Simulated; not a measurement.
**TiAl (P4/mmm): bands and what follows from them**

What do the bands of TiAl (P4/mmm) imply? The runs give the Fermi surface and transport coefficients.

Program: an electronic-structure code. Level of theory: DFT PBE, scalar-relativistic, plane waves, PAW. These are calculated values, not measurements.

6 further runs of the same task are left out: 6 set aside as unsound or not needed.

### Step 1. The system as given

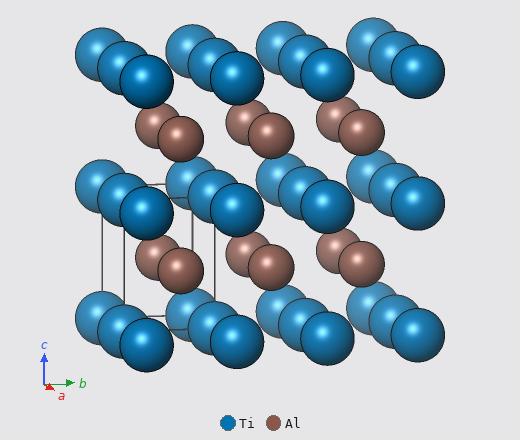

The starting structure, seen slightly off an axis (titanium blue, aluminium brown). 2×3×2 cells are drawn. Atoms on the faces are drawn again on the opposite ones.

As a file:

```
Ti Al
1.0
     2.83730    0.00000    0.00000
     0.00000    2.83730    0.00000
     0.00000    0.00000    4.05910
Ti Al
1 1
Direct
  0.00000 0.00000 0.00000
  0.50000 0.50000 0.50000
```

The cell is the deposited one, not relaxed. An earlier run on this cell at PBE gave -0.74 GPa at 16.338 Å³/atom (12×12×8 mesh), a metal on this mesh.

### Step 2. Bands on a fine mesh, Fermi surface

input.yaml reads:

```yaml
crystal:
  lattice:
    - [2.8373012679, 0.0, 0.0]
    - [0.0, 2.8373012679, 0.0]
    - [0.0, 0.0, 4.0591018139]
  atoms:
    - { symbol: Ti, position: [0.0, 0.0, 0.0] }
    - { symbol: Al, position: [0.5, 0.5, 0.5] }
basis:
  ecutwfc: 420
  ecutrho_ratio: 4
kpoints:
  mp_grid: { grid: [12, 12, 8] }
hamiltonian:
  xc: pbe
scf:
  occupations: { method: gaussian, width: 0.05 }
output:
  forces: true
  stress: true
  eigenvalues: true
  eigenstates:
    nscf_kmesh: { grid: [22, 22, 16] }
    de_dk: true
    e_range: [-2.5, 2.5]
  write_density: true
  write_potential: true
  elf: true
  volumetric_format: npy
```

The run is started by

```bash
$ dft run input.yaml --threads 4 --pin off --max-ram 9216MiB --backend cpu --events-out ev --progress --plain --runs-dir out
```

What it wrote:

```text
Warning: RAYON_NUM_THREADS=4 ignored (pool sized by the plan → 4); use --threads N
Engine: dft, aarch64-unknown-linux-gnu
Pseudopotentials: kind: paw
Pseudopotential: Ti, paw, valence charge 12, recommended cutoff 420 eV (normal), Ti.paw
Pseudopotential: Al, paw, valence charge 3, recommended cutoff 420 eV (normal), Al.paw
Functional definition: PBE
  parameter kappa = 0.804
  parameter beta = 0.06672455060314922
  exchange = pbe_x(kappa = kappa, mu = beta*pi^2/3)
  correlation = pbe_c(beta = beta)
Crystal: 2 atoms, lattice volume = 32.677 Å³
Basis set: ecut = 420 eV, 657 PW (Γ), exchange–correlation on 40×40×60 points (8 copies of the dense FFT grid, shifted against one another)
Bands: 12, of which v1, the nominal top of the filled ones, is band 8 counted from 1 (7 counted from 0)
Symmetry: 16 space group operations
Space group: P4/mmm (ITA 123), of the structure as read, at distance tolerance 3.2e-5 Å
k-points: 140 of 1152
Non-local potential: Ti, projectors of the file, l = 0: 3, l = 1: 2, l = 2: 3, l = 3: 1
Non-local potential: Al, projectors of the file, l = 0: 2, l = 1: 2, l = 2: 1
PAW form: soft (Blöchl's): semilocal exchange-correlation on the pseudo side does not see the compensation charge
PAW one-centre angular grid: Ti, 590 points (default); XC on 64 Gauss nodes
PAW one-centre angular grid: Al, 110 points (default); XC on 64 Gauss nodes
Initial density: superposition of atomic densities (neutral atoms: chi_scale 0, normalization atom), corrected by the library's trained network
Initial wavefunctions: pseudopotential atomic-orbital guess
Functional: x = pbe(κ = 0.804, μ = 0.2195149727645171), c = pbe(β = 0.06672455060314922)
SCF iter   1: F=—  HF=-3037.983512 eV  |F-HF|=—  |Δ(HF+E_count)|=         —  Δρ=3.01e-3  dr2=2.21e-3  ethr=1.77e-3  ⟨swp⟩=5.0  Hψ=8528  notcnv=0
preconditioner: auto → none  [metal: Δε(μ)=0.025 eV  Ē_g=5.249 eV  σ=0.050 eV  W_gap=0.27  n_scr=6 (ndim 8)  ℏωp=17.2 eV  f_vac=0.000  D(μ)=1.47/eV (n_scr^D=14)  sad-step TF]
SCF iter   2: F=—  HF=-3037.983296 eV  |F-HF|=—  |Δ(HF+E_count)|=   2.17e-4  Δρ=1.72e-3  dr2=9.75e-4  ethr=1.47e-5  ⟨swp⟩=1.2  Hψ=2839  notcnv=0  defer=1
SCF iter   3: F=—  HF=-3037.983214 eV  |F-HF|=—  |Δ(HF+E_count)|=   8.15e-5  Δρ=1.15e-4  dr2=1.97e-6  ethr=6.50e-6  ⟨swp⟩=2.1  Hψ=2008  notcnv=0  defer=1
SCF iter   4: F=—  HF=-3037.983251 eV  |F-HF|=—  |Δ(HF+E_count)|=   3.73e-5  Δρ=2.95e-5  dr2=1.37e-7  ethr=1.32e-8  ⟨swp⟩=2.2  Hψ=2340  notcnv=0  defer=1
SCF iter   5: F=—  HF=-3037.983251 eV  |F-HF|=—  |Δ(HF+E_count)|=   7.63e-8  Δρ=1.07e-5  dr2=1.85e-8  ethr=9.11e-10  ⟨swp⟩=2.1  Hψ=2326  notcnv=0  defer=1
SCF iter   6: F=—  HF=-3037.983251 eV  |F-HF|=—  |Δ(HF+E_count)|=   7.28e-9  Δρ=2.21e-6  dr2=8.46e-10  ethr=1.23e-10  ⟨swp⟩=2.1  Hψ=2093  notcnv=0  defer=1
SCF iter   7: F=—  HF=-3037.983251 eV  |F-HF|=—  |Δ(HF+E_count)|=  2.61e-10  Δρ=2.83e-7  dr2=2.11e-11  ethr=5.64e-12  ⟨swp⟩=2.1  Hψ=2140  notcnv=0  defer=1
SCF iter   8: F=-3037.983251 eV  HF=-3037.983251 eV  |F-HF|=1.36e-12  |Δ(HF+E_count)|=  2.27e-12  Δρ=2.71e-8  dr2=6.25e-14  ethr=1.00e-12  ⟨swp⟩=5.0  Hψ=6015  notcnv=0
the search or the solves at the SCF's close seem to have found levels that the self-consistency loop had missed (the run counts 1). By its estimate they hold under 1e-12 electrons; where the run keeps them, the occupations were computed again with them
SCF 1 converged in 8 iterations: F = -3037.983251 eV  dr2 = 6.25e-14
NSCF: frozen V_eff on 702 k-points
SCF converged after 8 iterations
Free energy (F): -3037.983251 eV
Harris-Foulkes:  -3037.983251 eV  (|F-HF|=1.36e-12)
Internal energy: -3037.981322 eV  (E = F + TS)
E sigma→0 (E₀):  -3037.982287 eV
Entropy (-TS):   -0.001929 eV (-0.965 meV/atom)
Fermi energy:    10.863105 eV
--- Per-component energies (eV) ---
  E_band       = -166.276667
  E_kinetic    = 296.142606
  E_local      = -1078.133256  (includes V_loc(G=0)·N_el)
  E_nonlocal   = 19.055418
  E_hartree    = 461.661304
  E_xc         = -137.637922
  E_vxc        = -151.478337  (∫ρ·V_xc dr)
  E_paw        = -1515.489665  (= ΣΔE_a)
  E_vpaw       = -175.185825  (= ΣTr[D̂ρ^β])
  E_aug_tail   = 0.000119  (compensation charges beyond the density's cutoff)
  E_ewald      = -1083.579927
  E_smearing   = -0.001929  (= −TS)
  E_closure    = -0.000000  (closes the sum)
  Σ components = -3037.983251   (vs F -3037.983251, Δ=0.00e0)
--- Forces (eV/Å), atoms counted from 1 ---
  atom   1  Ti    -0.00000000     0.00000000     0.00000000
  atom   2  Al     0.00000000     0.00000000     0.00000000
  max |Σ_I F_I| component: 3.20e-31 eV/Å
--- Stress (GPa, compression-positive) ---
       -0.903259       0.000000       0.000000
        0.000000      -0.903259       0.000000
        0.000000       0.000000      -0.426994
  P = ⅓ Tr σ = -0.7445 GPa (-7.445 kbar)
--- Band table (eV; the first three rows and the last of 140) ---
  k-point 0: bands = ["-45.7378", "-22.1403", "-21.7101", "-21.7101", "1.8925", "9.0527", "10.0481", "10.5923", "13.0052", "13.0052", "14.1318", "17.0768"]
  k-point 1: bands = ["-45.7377", "-22.1429", "-21.7100", "-21.7100", "2.0359", "8.4468", "10.0726", "10.8731", "12.9464", "12.9464", "14.1340", "17.5534"]
  k-point 2: bands = ["-45.7375", "-22.1490", "-21.7098", "-21.7098", "2.4439", "7.3061", "10.1330", "11.2369", "12.8131", "12.8131", "14.1390", "18.6922"]
  k-point 139: bands = ["-45.6294", "-22.0994", "-22.0994", "-22.0455", "8.3948", "8.6234", "8.6234", "12.5747", "13.0008", "13.5864", "14.9914", "14.9914"]
--- Fermi surface from the table of eigenstates, both spin states counted (twice the sheets' area in a run without spin) ---
  How far the three rows differ hints at the mesh's error and does not bound it.
  reading                E - E_F (eV)   area (Å⁻²)  resistivity times mean free path along x, y, z (Ω·m²), under one mean free path over the surface
  by tetrahedra                0.0254       33.102  8.7281e-16  8.7281e-16  1.0450e-15
  by the states' slopes  not read: the table lacks a row of a band that the level cuts (widen output.eigenstates.e_range, raise output.eigenstates.top_band)
  on every second point        0.0370       32.360  8.9660e-16  8.9660e-16  1.0584e-15
```

Run time: 3.9 s. Hardware: 4 threads of Arm Neoverse V1, shared host; peak memory 0.46 GiB.

This gives: volume 16.338 Å³/atom, pressure -0.74 GPa, metallic.

Bands that cross the Fermi level on the 22×22×16 mesh (edges cut at 2.5 eV from it):

| spin | band | lowest (eV) | highest (eV) |
| --- | --- | --- | --- |
| both | 7 | -2.28 | 0.06 |
| both | 8 | -1.15 | 2.07 |
| both | 9 | -0.17 | 2.48 |
| both | 10 | -0.17 | 2.50 |

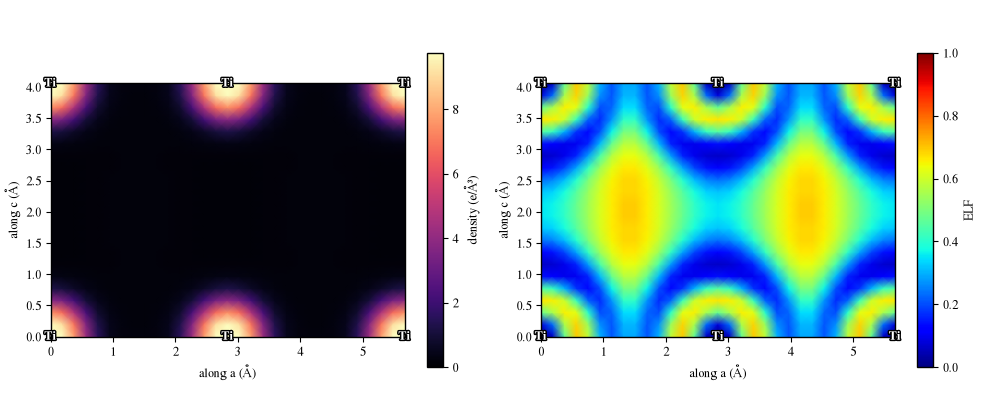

Density (left) and ELF (right) in a lattice plane of the grid's cell (edges 2.84 and 4.06 Å, at 0.000 of the third edge), which holds Ti. Only atoms in the plane are labelled. Both are smooth fields of the valence electrons: close to the nuclei they are not physical.

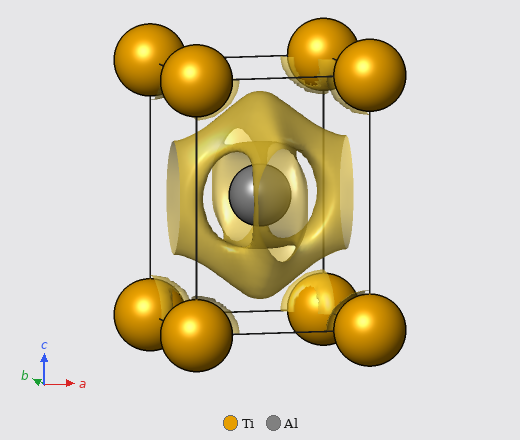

Surface of ELF = 0.63, drawn in one cell.

Maxima of ELF outside the ion cores: 0.76 beside Al, off the lines to its neighbours, 1.1 Å from Al; 0.69 on the Al–Al line, 1.4 Å from Al.

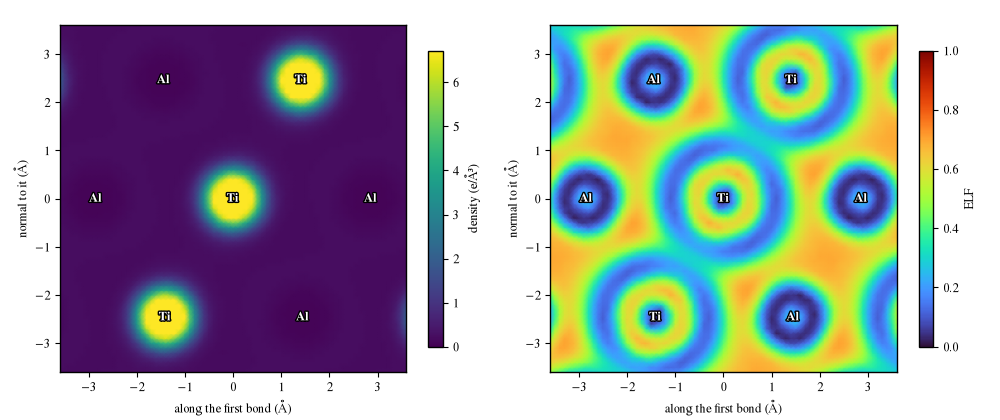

Density and ELF in the plane through atom 1 (Ti) and two of its nearest Al neighbours; the density scale stops at 6.72 e/Å³.

### Step 3. States of the whole zone by energy, transport at constant relaxation time

input.yaml, as its differences from that of step 2:

```diff
@@ -21,9 +21,2 @@
   eigenvalues: true
-  eigenstates:
-    nscf_kmesh: { grid: [22, 22, 16] }
-    de_dk: true
-    e_range: [-2.5, 2.5]
-  write_density: true
-  write_potential: true
-  elf: true
-  volumetric_format: npy
+  states_by_energy: { minimum_broadening: 0.025 }
```

The run is started by

```bash
$ dft run input.yaml --threads 4 --pin off --max-ram 9216MiB --backend cpu --events-out ev --progress --plain --runs-dir out
```

What it wrote, shortened:

```text
Warning: RAYON_NUM_THREADS=4 ignored (pool sized by the plan → 4); use --threads N
[...]
[... 4 set-up lines as earlier in the session ...]
[...]
Crystal: 2 atoms, lattice volume = 32.677 Å³
Basis set: ecut = 420 eV, 657 PW (Γ), exchange–correlation on 40×40×60 points (8 copies of the dense FFT grid, shifted against one another)
Bands: 12, of which v1, the nominal top of the filled ones, is band 8 counted from 1 (7 counted from 0)
[... 2 set-up lines as earlier in the session ...]
k-points: 140 of 1152
[...]
SCF iter   1: F=—  HF=-3037.983512 eV  |F-HF|=—  |Δ(HF+E_count)|=         —  Δρ=3.01e-3  dr2=2.21e-3  ethr=1.77e-3  ⟨swp⟩=5.0  Hψ=8528  notcnv=0
[...]
the search or the solves at the SCF's close seem to have found levels that the self-consistency loop had missed (the run counts 1). By its estimate they hold under 1e-12 electrons; where the run keeps them, the occupations were computed again with them
[...]
NSCF: frozen V_eff on 8 k-points
SCF converged after 6 iterations
Free energy (F): -3037.983251 eV
[...]
E sigma→0 (E₀):  -3037.982287 eV
Entropy (-TS):   -0.001929 eV (-0.965 meV/atom)
Fermi energy:    10.863100 eV
[...]
--- Forces (eV/Å), atoms counted from 1 ---
  atom   1  Ti    -0.00000000     0.00000000     0.00000000
  atom   2  Al     0.00000000     0.00000000     0.00000000
[...]
--- Stress (GPa, compression-positive) ---
       -0.903250       0.000000       0.000000
        0.000000      -0.903250       0.000000
        0.000000       0.000000      -0.427042
  P = ⅓ Tr σ = -0.7445 GPa (-7.445 kbar)
--- Band table (eV; the first three rows and the last of 140) ---
  k-point 0: bands = ["-45.7378", "-22.1403", "-21.7101", "-21.7101", "1.8925", "9.0527", "10.0481", "10.5923", "13.0052", "13.0052", "14.1318", "17.0768"]
[...]
```

Wall time 23 s (4 threads of Arm Neoverse V1, shared host); peak memory 0.76 GiB.

This gives: volume 16.338 Å³/atom, pressure -0.74 GPa, no gap.

A script then sums the file of states by energy over Fermi windows, for rigid-band transport at a constant relaxation time τ. Negative carriers are holes, and the chemical potential counts from the run's Fermi level:

| T (K) | electrons added (10¹⁹ cm⁻³) | chemical potential (eV) | σ/τ xx (10²⁰/Ω m s) | Seebeck xx (μV/K) | Seebeck zz (μV/K) | Lorenz xx (10⁻⁸ V²/K²) |
| --- | --- | --- | --- | --- | --- | --- |
| 300 | 0 | 0.022 | 4.98 | -3 | -8 | 2.43 |
| 300 | 1 | 0.022 | 4.98 | -3 | -8 | 2.43 |
| 300 | -1 | 0.022 | 4.98 | -3 | -8 | 2.43 |
| 300 | 10 | 0.024 | 4.99 | -3 | -8 | 2.43 |
| 300 | -10 | 0.020 | 4.98 | -3 | -8 | 2.43 |
| 300 | 100 | 0.040 | 5.03 | -3 | -8 | 2.43 |
| 300 | -100 | 0.004 | 4.94 | -4 | -8 | 2.42 |
| 600 | 0 | 0.026 | 4.97 | -6 | -15 | 2.39 |
| 600 | 1 | 0.027 | 4.97 | -6 | -15 | 2.39 |
| 600 | -1 | 0.026 | 4.97 | -6 | -15 | 2.39 |
| 600 | 10 | 0.028 | 4.97 | -6 | -15 | 2.39 |
| 600 | -10 | 0.025 | 4.96 | -6 | -15 | 2.39 |
| 600 | 100 | 0.044 | 5.01 | -6 | -16 | 2.39 |
| 600 | -100 | 0.009 | 4.93 | -7 | -15 | 2.40 |
| 900 | 0 | 0.033 | 4.94 | -7 | -21 | 2.34 |
| 900 | 1 | 0.033 | 4.94 | -7 | -21 | 2.34 |
| 900 | -1 | 0.033 | 4.94 | -7 | -21 | 2.34 |
| 900 | 10 | 0.035 | 4.95 | -7 | -21 | 2.34 |
| 900 | -10 | 0.031 | 4.94 | -7 | -21 | 2.35 |
| 900 | 100 | 0.051 | 4.97 | -7 | -21 | 2.33 |
| 900 | -100 | 0.015 | 4.91 | -8 | -21 | 2.36 |

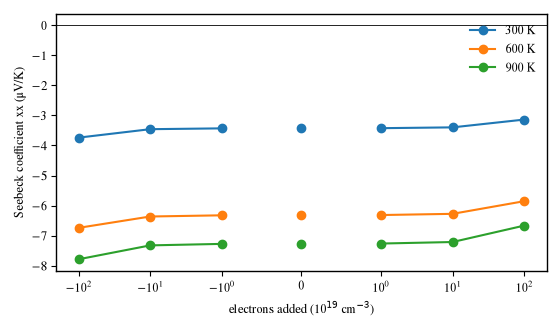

Seebeck coefficient against doping.

### Step 4. Outcome

| quantity | value |
| --- | --- |
| Fermi-surface area, spins summed | 33.10 Å⁻² |
| resistivity × mean free path, xx and zz | 0.87, 1.05 × 10⁻¹⁵ Ω m² |
| largest S²σ/τ along x | at 900 K with 100 × 10¹⁹ cm⁻³ holes, S = -8 μV/K |

On the fine mesh the Fermi surface has sheets from 4 bands. Among the cases computed, S²σ/τ along x is largest at 900 K for hole doping of 100 × 10¹⁹ cm⁻³. That is the edge of the range tried, not a located peak.
